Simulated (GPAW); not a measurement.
## Cost against accuracy in the optics of Pb2SO (model structure)

Aim: to see which settings the spectrum of Pb2SO (model structure) depends on, and what each costs. The structure is a model built here, which may or may not match a known phase. It was built so: 1 of the 2 S atoms of the cell replaced by O in the Cmcm structure of PbS. The cell given below was relaxed beforehand with the unnamed code.

Program: GPAW 26.7.0. Level of theory: DFT, LDA, plane-wave PAW (GPAW data sets), scalar-relativistic, RPA, optical limit. Results are calculated unless marked as measured.

## Step 1: The starting structure

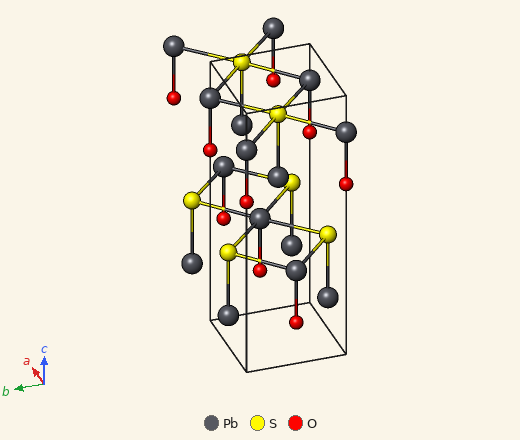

The starting structure, seen from a free direction (lead dark grey, sulfur yellow, oxygen red). 2×1×1 cells are drawn. This picture shows the conventional cell, with its axes. Some periodic images of atoms are drawn too.

## Step 2: Ground state

First the ground state: is it a metal or has it a gap?

This step: DFT, LDA, plane-wave PAW (GPAW data sets), scalar-relativistic, ground state (GPAW 26.7.0).

The input, gs.py:

```python
from ase import Atoms
from ase.dft.bandgap import bandgap
from gpaw import GPAW, PW, FermiDirac

atoms = Atoms(['Pb', 'Pb', 'S', 'O'],
              cell=[[1.93063272, -5.48843337, 0.00000000],
                    [1.93063272, 5.48843337, 0.00000000],
                    [0.00000000, 0.00000000, 3.96581249]],
              scaled_positions=[[0.14113275, 0.85886725, 0.25000000],
                                [0.88032124, 0.11967876, 0.75000000],
                                [0.63699059, 0.36300941, 0.75000000],
                                [0.34155542, 0.65844458, 0.25000000]],
              pbc=[True, True, True])
atoms.calc = GPAW(mode=PW(450), xc='LDA', kpts={'size': (6, 6, 6), 'gamma': True},
                  occupations=FermiDirac(0.05), maxiter=150, txt='gs.txt')
print('energy (eV)', atoms.get_potential_energy())
print('Fermi level (eV)', atoms.calc.get_fermi_level())
print('valence electrons', atoms.calc.get_number_of_electrons())
print('gap (eV)', bandgap(atoms.calc, output=None)[0])
print('direct gap (eV)', bandgap(atoms.calc, direct=True, output=None)[0])
atoms.calc.write('gs.gpw')
```

Launch:

```bash
> OMP_NUM_THREADS=1 python gs.py
```

Numbers of over 12 decimals in the logs are rounded to 6 here.

Log:

```text
__  _  _
 | _ |_)|_||  |
 |__||  | ||/\| - 26.7.0

Versions:
  Python: 3.12.14
  ASE:    3.29.0
  Numpy:  2.5.5
  Scipy:  1.18.1
  Libxc:  7.0.0

Input parameters:
  mode=PW(ecut=450.000000),
  kpts=MonkhorstPack(size=(6, 6, 6), gamma=True),
  maxiter=150,
  occupations=Occupations(name='fermi-dirac', width=0.05, fixmagmom=False),
  xc=XC(name='LDA')

Diagonalizing LCAO Hamiltonian
Converting LCAO to pw mode

[...]
| band index |      eig [eV] | occ [0-2] |
|          0 |       -11.001 |     2.000 |
|        ... |               |           |
|         12 |        -0.968 |     2.000 |
|         13 |         0.641 |     2.000 |
[...]
|         24 |        13.602 |     0.000 |
|         25 |        13.744 |     0.000 |

No gap
No difference between direct/indirect transitions

--- standard output ---
energy (eV) -21.062392
Fermi level (eV) 6.952436
valence electrons 40.0
gap (eV) 0.0
direct gap (eV) 0.0
[key lines of the parts left out:]
Converged in 10 steps
Free energy:     -21.063352
dipole moment: (0.000007, -4.673860, 1.286129)  # |e|*Ang
```

Wall time 75 s (1 thread of Arm Neoverse V1, shared host); peak memory 0.23 GiB.

This step gave:

- energy: -21.06 eV
- Fermi energy: 6.952 eV
- electrons: 40

There are states at the Fermi level within the smearing, so the occupations stay smeared and the carriers get a Drude term.

## Step 3: Bands for the response

The response needs many more empty bands than the density does.

This step: DFT, LDA, plane-wave PAW (GPAW data sets), scalar-relativistic, bands at fixed density (GPAW 26.7.0).

The input, nscf.py:

```python
from ase.dft.bandgap import bandgap
from gpaw import GPAW, FermiDirac

calc = GPAW('gs.gpw').fixed_density(kpts={'size': (10, 10, 8), 'gamma': True}, nbands=42, convergence={'bands': 36},
                                    occupations=FermiDirac(0.05), txt='nscf.txt')
print('gap (eV)', bandgap(calc, output=None)[0])
print('direct gap (eV)', bandgap(calc, direct=True, output=None)[0])
calc.write('full.gpw', mode='all')
```

Launch:

```bash
> OMP_NUM_THREADS=1 python nscf.py
```

Log:

```text
Diagonalizing LCAO Hamiltonian
Converting LCAO to pw mode
convergence criteria:
- Maximum integral of absolute [eigenst]ate change: 4e-08 eV^2 / valence electron
maximum number of iterations: 150

SCF iterations
|iter     |      energy | eigst |  dens |
|iter:   1||             | +2.81 |       |
|iter:   2||             | +1.58 |       |
|iter:   3||             | +0.89 |       |
[...]
|iter:  16||             | -6.61 |       |
|iter:  17||             | -7.13 |       |
|iter:  18||             | -7.58c|       |
SCF steps: 18
  __  _  _
 | _ |_)|_||  |
 |__||  | ||/\| - 26.7.0

Versions:
  Python: 3.12.14
  ASE:    3.29.0
  Numpy:  2.5.5
  Scipy:  1.18.1
  Libxc:  7.0.0

Input parameters:
  mode=PW(ecut=450.000000),
  convergence={'bands': 36},
  gpts=array([30, 30, 20]),
  kpts=MonkhorstPack(size=(10, 10, 8), gamma=True),
  maxiter=150,
  nbands=42,
  occupations=Occupations(name='fermi-dirac', width=0.05, fixmagmom=False),
  parallel={},
  xc=XC(name='LDA')

--- standard output ---
gap (eV) 0.0
direct gap (eV) 0.0
```

The job ended after 11 min (1 thread; peak memory 0.57 GiB).

## Step 4: Dielectric function, RPA

Local fields let the induced charge screen the field inside the cell, which as a rule lowers ε, most along directions where the density is uneven.

This step: DFT, LDA, plane-wave PAW (GPAW data sets), scalar-relativistic, RPA, optical limit (GPAW 26.7.0).

The input, df.py:

```python
from gpaw.response.df import DielectricFunction

df = DielectricFunction('full.gpw', frequencies={'type': 'nonlinear', 'domega0': 0.03, 'omega2': 8},
                        ecut=50,
                        eta=0.2,
                        nbands=36,
                        rate=0.1,
                        txt='df.txt')
for direction in ['x', 'y', 'z']:
    df.get_dielectric_function(xc='RPA', direction=direction, filename=f'df_{direction}.csv')
```

Launch:

```bash
> OMP_NUM_THREADS=1 python df.py
```

Log:

```text
Using integrator: PointIntegrator
NonLinearFrequencyDescriptor(from 0.000 to 34.099 eV, 412 points)
Nonperiodic BCs:  [False False False]
Using integrator: PointIntegrator
NonLinearFrequencyDescriptor(from 0.000 to 34.099 eV, 412 points)
Nonperiodic BCs:  [False False False]
Using integrator: PointIntegrator

Calculating chi0 body with:
    Ground state adapter containing:
    Number of spins: 1
    Number of kpoints: 800
    Number of irreducible kpoints: 227
    Number of completely occupied states: 19
    Number of partially occupied states: 21

[...]
Integral kind: spectral function wings

Calculating drude chi0 with:
    Number of frequency points:412
    Plasma frequency decay rate: 0.1 eV

    Ground state adapter containing:
    Number of spins: 1
    Number of kpoints: 800
    Number of irreducible kpoints: 227
    Number of completely occupied states: 19
    Number of partially occupied states: 21

Symmetries of q_c:
    Direct symmetries (Uq -> q): 2
    Indirect symmetries (TUq -> q): 2
In total 4 allowed symmetries.

227 groups of equivalent kpoints. 71.625% reduction.

Integral kind: intraband
Plasma frequency:
[[0.93+0.j 0.  +0.j 0.  -0.j]
 [0.  +0.j 0.88+0.j 0.  -0.j]
 [0.  -0.j 0.  -0.j 0.55+0.j]]
```

Elapsed: 71 s, on 1 thread; peak memory 0.38 GiB.

Sum at mesh points, not converged in k. Table of Im ε by photon energy; read off at these points:

```csv
photon energy (eV),E ∥ x,E ∥ y,E ∥ z
0.50,6.18,2.98,2.96
1.00,8.68,4.51,11.6
1.35,11.9,4.38,10.2
1.50,11.5,4.70,9.79
2.00,9.36,5.71,11.7
2.50,17.0,9.21,21.1
2.66,18.2,11.3,25.7
2.70,18.1,11.9,26.2
2.94,16.7,14.8,21.1
3.00,16.4,14.6,19.4
3.50,14.0,11.4,12.0
4.00,12.3,11.7,11.4
4.50,9.05,9.89,7.18
5.00,7.58,8.56,7.36
5.50,6.32,7.12,6.22
6.00,5.23,5.22,5.02
6.50,3.82,3.83,3.70
7.00,2.81,3.43,2.99
7.50,2.51,3.14,2.82
8.00,2.50,3.04,2.55
8.50,2.11,2.53,2.30
9.00,2.19,2.12,1.98
9.50,1.92,2.16,1.87
10.00,2.02,2.24,1.79
10.50,2.11,2.52,1.94
11.00,1.65,2.26,1.59
11.50,1.49,1.81,1.54
12.00,1.29,1.60,1.26
12.50,1.26,1.44,1.09
```

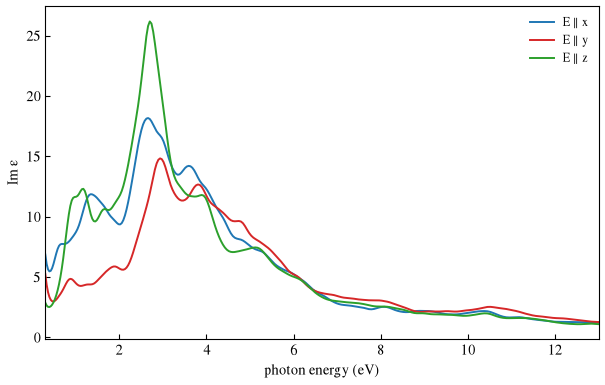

Im ε, plotted against photon energy.

## Step 5: Carrier damping, 0.4 eV

The carriers' scattering rate is a typed number in the Drude term.

df.py, as its differences from that of step 4:

```diff
@@ -6,5 +6,5 @@
                         nbands=36,
-                        rate=0.1,
+                        rate=0.4,
                         txt='df.txt')
-for direction in ['x', 'y', 'z']:
+for direction in ['x']:
     df.get_dielectric_function(xc='RPA', direction=direction, filename=f'df_{direction}.csv')
```

Launch:

```bash
> OMP_NUM_THREADS=1 python df.py
```

Log:

```text
Using integrator: PointIntegrator
NonLinearFrequencyDescriptor(from 0.000 to 34.099 eV, 412 points)
Nonperiodic BCs:  [False False False]
Using integrator: PointIntegrator
NonLinearFrequencyDescriptor(from 0.000 to 34.099 eV, 412 points)
Nonperiodic BCs:  [False False False]
Using integrator: PointIntegrator

Calculating chi0 body with:
    Ground state adapter containing:
    Number of spins: 1
    Number of kpoints: 800
    Number of irreducible kpoints: 227
    Number of completely occupied states: 19
    Number of partially occupied states: 21

[...]
Integral kind: spectral function wings

Calculating drude chi0 with:
    Number of frequency points:412
    Plasma frequency decay rate: 0.4 eV

    Ground state adapter containing:
    Number of spins: 1
    Number of kpoints: 800
    Number of irreducible kpoints: 227
    Number of completely occupied states: 19
    Number of partially occupied states: 21

Symmetries of q_c:
    Direct symmetries (Uq -> q): 2
    Indirect symmetries (TUq -> q): 2
In total 4 allowed symmetries.

227 groups of equivalent kpoints. 71.625% reduction.

Integral kind: intraband
Plasma frequency:
[[0.93+0.j 0.  +0.j 0.  -0.j]
 [0.  +0.j 0.88+0.j 0.  -0.j]
 [0.  -0.j 0.  -0.j 0.55+0.j]]
```

Run time: 72 s. Hardware: 1 thread; peak memory 0.38 GiB.

The runs together. Table of Im ε by photon energy; read off at these points:

```csv
photon energy (eV),base run,"carrier damping, 0.4 eV"
1.0,8.68,-
1.3,11.7,11.9
2.0,9.36,9.42
2.7,18.1,18.1
3.0,16.4,16.4
4.0,12.3,12.3
5.0,7.58,7.58
6.0,5.23,5.23
7.0,2.81,2.81
8.0,2.50,2.50
9.0,2.19,2.19
10.0,2.02,2.02
11.0,1.65,1.65
12.0,1.29,1.29
```

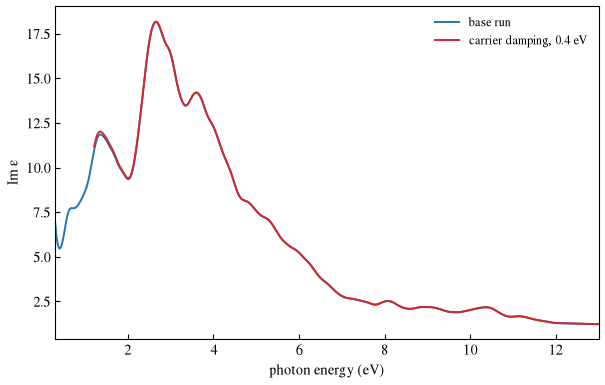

Im ε, plotted against photon energy.

## Step 6: A changed input

In this try the input is made faulty on purpose, to show what that does.

df.py, as its differences from that of step 5:

```diff
@@ -6,3 +6,4 @@
                         nbands=36,
-                        rate=0.4,
+                        rate=0.1,
+                        intraband=False,
                         txt='df.txt')
```

Launch:

```bash
> OMP_NUM_THREADS=1 python df.py
```

Log:

```text
Using integrator: PointIntegrator
NonLinearFrequencyDescriptor(from 0.000 to 34.099 eV, 412 points)
Nonperiodic BCs:  [False False False]
Using integrator: PointIntegrator
NonLinearFrequencyDescriptor(from 0.000 to 34.099 eV, 412 points)
Nonperiodic BCs:  [False False False]

Calculating chi0 body with:
    Ground state adapter containing:
    Number of spins: 1
    Number of kpoints: 800
    Number of irreducible kpoints: 227
    Number of completely occupied states: 19
    Number of partially occupied states: 21

    Linear response parametrization:
    q_c: [0.0, 0.0, 0.0]
    Number of frequency points: 412
    Planewave cutoff: 50.0
    Number of bands: 36
    Number of planewaves: 69
    Broadening (eta): 0.2

Integrating chi0 body.

Symmetries of q_c:
    Direct symmetries (Uq -> q): 2
    Indirect symmetries (TUq -> q): 2
In total 4 allowed symmetries.

227 groups of equivalent kpoints. 71.625% reduction.

Integral kind: spectral function

Calculating chi0 optical extensions with:
    Ground state adapter containing:
    Number of spins: 1
    Number of kpoints: 800
    Number of irreducible kpoints: 227
    Number of completely occupied states: 19
    Number of partially occupied states: 21

    Linear response parametrization:
    Number of frequency points: 412
    Planewave cutoff: 50.0
    Number of bands: 36
    Number of planewaves: 69
    Broadening (eta): 0.2
Integrating chi0 head and wings.

Symmetries of q_c:
    Direct symmetries (Uq -> q): 2
    Indirect symmetries (TUq -> q): 2
In total 4 allowed symmetries.

227 groups of equivalent kpoints. 71.625% reduction.

Integral kind: spectral function wings
```

Wall time 70 s (1 thread); peak memory 0.38 GiB.

The run finished. A setting was moved off its sound value on purpose, so it serves as a test and not as the result.

The fault put into the input: the carriers' term left out of a metal.

The cure is to go back to the base run's input.

The runs together. The Im ε by photon energy; read off at these points:

```csv
photon energy (eV),sound run,this run
1.0,8.68,8.51
1.3,11.7,11.6
2.0,9.36,9.34
2.7,18.1,18.1
3.0,16.4,16.4
4.0,12.3,12.3
5.0,7.58,7.58
6.0,5.23,5.23
7.0,2.81,2.81
8.0,2.50,2.50
9.0,2.19,2.19
10.0,2.02,2.02
11.0,1.65,1.65
12.0,1.29,1.29
```

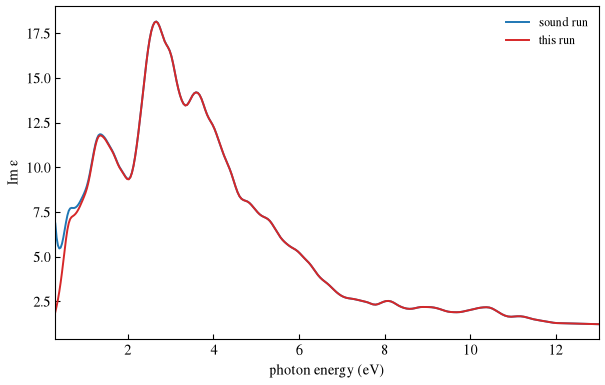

Im ε against photon energy.

## Step 7: Broadening, 0.5 eV

Only the lines' width or shape changes, not the transitions.

df.py, as its differences from that of step 6:

```diff
@@ -4,6 +4,5 @@
                         ecut=50,
-                        eta=0.2,
+                        eta=0.5,
                         nbands=36,
                         rate=0.1,
-                        intraband=False,
                         txt='df.txt')
```

Launch:

```bash
> OMP_NUM_THREADS=1 python df.py
```

Log:

```text
Using integrator: PointIntegrator
NonLinearFrequencyDescriptor(from 0.000 to 34.099 eV, 412 points)
Nonperiodic BCs:  [False False False]
Using integrator: PointIntegrator
NonLinearFrequencyDescriptor(from 0.000 to 34.099 eV, 412 points)
Nonperiodic BCs:  [False False False]
Using integrator: PointIntegrator

Calculating chi0 body with:
    Ground state adapter containing:
    Number of spins: 1
    Number of kpoints: 800
    Number of irreducible kpoints: 227
    Number of completely occupied states: 19
    Number of partially occupied states: 21

[...]
Integral kind: spectral function wings

Calculating drude chi0 with:
    Number of frequency points:412
    Plasma frequency decay rate: 0.1 eV

    Ground state adapter containing:
    Number of spins: 1
    Number of kpoints: 800
    Number of irreducible kpoints: 227
    Number of completely occupied states: 19
    Number of partially occupied states: 21

Symmetries of q_c:
    Direct symmetries (Uq -> q): 2
    Indirect symmetries (TUq -> q): 2
In total 4 allowed symmetries.

227 groups of equivalent kpoints. 71.625% reduction.

Integral kind: intraband
Plasma frequency:
[[0.93+0.j 0.  +0.j 0.  -0.j]
 [0.  +0.j 0.88+0.j 0.  -0.j]
 [0.  -0.j 0.  -0.j 0.55+0.j]]
```

It took 72 s on 1 thread; peak memory 0.38 GiB.

The runs together. Table of Im ε by photon energy; read off at these points:

```csv
photon energy (eV),base run,"broadening, 0.5 eV"
1.0,8.68,7.45
1.3,11.7,8.88
2.0,9.36,10.2
2.7,18.1,13.8
2.8,17.5,13.9
3.0,16.4,13.6
4.0,12.3,10.9
5.0,7.58,7.41
6.0,5.23,5.12
7.0,2.81,3.21
8.0,2.50,2.53
9.0,2.19,2.20
10.0,2.02,2.02
11.0,1.65,1.71
12.0,1.29,1.38
```

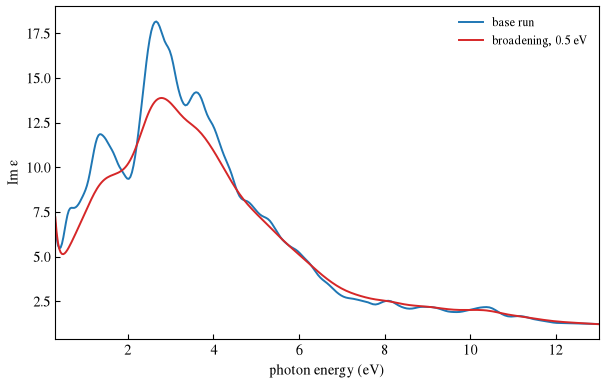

Im ε, plotted against photon energy.

The most distinct maxima of the Im ε (base run) lie at 1.35 and 2.66 eV, the highest at 2.66 eV.

## Step 8: Coarser mesh, 4×4×4

The spectrum is a sum over the zone, so the mesh is the first thing to converge.

This step: DFT, LDA, plane-wave PAW (GPAW data sets), scalar-relativistic, bands at fixed density (GPAW 26.7.0).

nscf.py, as its differences from that of step 3:

```diff
@@ -3,3 +3,3 @@
 
-calc = GPAW('gs.gpw').fixed_density(kpts={'size': (10, 10, 8), 'gamma': True}, nbands=42, convergence={'bands': 36},
+calc = GPAW('gs.gpw').fixed_density(kpts={'size': (4, 4, 4), 'gamma': True}, nbands=42, convergence={'bands': 36},
                                     occupations=FermiDirac(0.05), txt='nscf.txt')
```

Launch:

```bash
> OMP_NUM_THREADS=1 python nscf.py
```

Log:

```text
Diagonalizing LCAO Hamiltonian
Converting LCAO to pw mode
convergence criteria:
- Maximum integral of absolute [eigenst]ate change: 4e-08 eV^2 / valence electron
maximum number of iterations: 150

SCF iterations
|iter     |      energy | eigst |  dens |
|iter:   1||             | +2.82 |       |
|iter:   2||             | +1.58 |       |
|iter:   3||             | +0.91 |       |
[...]
|iter:  16||             | -6.78 |       |
|iter:  17||             | -7.25 |       |
|iter:  18||             | -7.69c|       |
SCF steps: 18
  __  _  _
 | _ |_)|_||  |
 |__||  | ||/\| - 26.7.0

Versions:
  Python: 3.12.14
  ASE:    3.29.0
  Numpy:  2.5.5
  Scipy:  1.18.1
  Libxc:  7.0.0

Input parameters:
  mode=PW(ecut=450.000000),
  convergence={'bands': 36},
  gpts=array([30, 30, 20]),
  kpts=MonkhorstPack(size=(4, 4, 4), gamma=True),
  maxiter=150,
  nbands=42,
  occupations=Occupations(name='fermi-dirac', width=0.05, fixmagmom=False),
  parallel={},
  xc=XC(name='LDA')

--- standard output ---
gap (eV) 0.0
direct gap (eV) 0.0
```

It took 68 s on 1 thread; peak memory 0.21 GiB.

## Step 9: Dielectric function on the coarser mesh, 4×4×4

A change of the response mesh tests the sum over the zone.

This step: DFT, LDA, plane-wave PAW (GPAW data sets), scalar-relativistic, RPA, optical limit (GPAW 26.7.0).

df.py, as its differences from that of step 7:

```diff
@@ -4,3 +4,3 @@
                         ecut=50,
-                        eta=0.5,
+                        eta=0.2,
                         nbands=36,
```

Launch:

```bash
> OMP_NUM_THREADS=1 python df.py
```

Log:

```text
Using integrator: PointIntegrator
NonLinearFrequencyDescriptor(from 0.000 to 33.871 eV, 411 points)
Nonperiodic BCs:  [False False False]
Using integrator: PointIntegrator
NonLinearFrequencyDescriptor(from 0.000 to 33.871 eV, 411 points)
Nonperiodic BCs:  [False False False]
Using integrator: PointIntegrator

Calculating chi0 body with:
    Ground state adapter containing:
    Number of spins: 1
    Number of kpoints: 64
    Number of irreducible kpoints: 24
    Number of completely occupied states: 19
    Number of partially occupied states: 21

[...]
Integral kind: spectral function wings

Calculating drude chi0 with:
    Number of frequency points:411
    Plasma frequency decay rate: 0.1 eV

    Ground state adapter containing:
    Number of spins: 1
    Number of kpoints: 64
    Number of irreducible kpoints: 24
    Number of completely occupied states: 19
    Number of partially occupied states: 21

Symmetries of q_c:
    Direct symmetries (Uq -> q): 2
    Indirect symmetries (TUq -> q): 2
In total 4 allowed symmetries.

24 groups of equivalent kpoints. 62.5% reduction.

Integral kind: intraband
Plasma frequency:
[[0.02-0.j 0.  +0.j 0.  +0.j]
 [0.  +0.j 0.02+0.j 0.  +0.j]
 [0.  +0.j 0.  +0.j 0.01-0.j]]
```

Run time: 9.8 s. Hardware: 1 thread; peak memory 0.34 GiB.

The sum runs over mesh points 0.43 Å⁻¹ apart with no interpolation, so peaks are partly noise of the mesh, and the Drude plasma energy, a sum over the Fermi surface, isn't converged.

The runs together. Table of Im ε by photon energy; read off at these points:

```csv
photon energy (eV),base run,"dielectric function on the coarser mesh, 4×4×4"
0.50,6.18,0.440
1.00,8.68,2.00
1.35,11.9,6.89
1.50,11.5,5.68
2.00,9.36,4.77
2.50,17.0,7.05
2.66,18.2,6.63
3.00,16.4,10.7
3.38,13.5,23.1
3.50,14.0,21.6
4.00,12.3,13.5
4.50,9.05,6.82
5.00,7.58,6.64
5.50,6.32,5.97
6.00,5.23,5.09
6.50,3.82,4.07
7.00,2.81,2.66
7.50,2.51,2.82
8.00,2.50,2.63
8.50,2.11,1.98
9.00,2.19,1.73
9.50,1.92,2.02
10.00,2.02,2.09
10.50,2.11,2.23
11.00,1.65,1.80
11.50,1.49,1.43
12.00,1.29,1.13
12.50,1.26,1.07
```

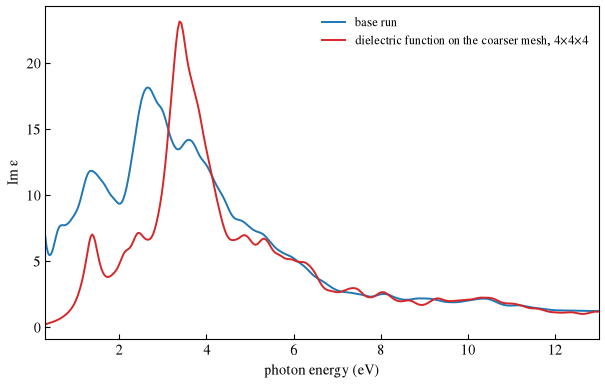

Im ε, plotted against photon energy.

## Step 10: What came out

**Reading.** The carriers' damping of 0.1 eV is typed, not computed; it shapes the response at the lowest energies. Spin-orbit coupling is left out although heavy atoms are present. The curves end at 13 eV, about where the summed bands run out. In this version of GPAW the matrix elements of the optical limit are incomplete, which can lower ε − 1 by up to a tenth where first-row anions or d states rule, and shift it by more in d metals. GPAW's carrier term has the form −ωp²/(ω + i·rate)², which damps like twice the rate and fails at low energy, so the curves leave the lowest energies out. In the base run the sum runs over mesh points 0.20 Å⁻¹ apart with no interpolation, so peaks are partly noise of the mesh, and the Drude plasma energy, a sum over the Fermi surface, isn't converged.

[Machine, clock and banner lines and Python warnings are left out of the logs.]

[Logs are printed without paths, hosts, clocks, repeated set-up lines and the standing remarks that a program may print on its own settings, such as how far it seeks lower states.]

[Hosts, paths, dates, database ids (printed as entryN), source tags and the programs' standing remarks are cut or masked in the printed files.]
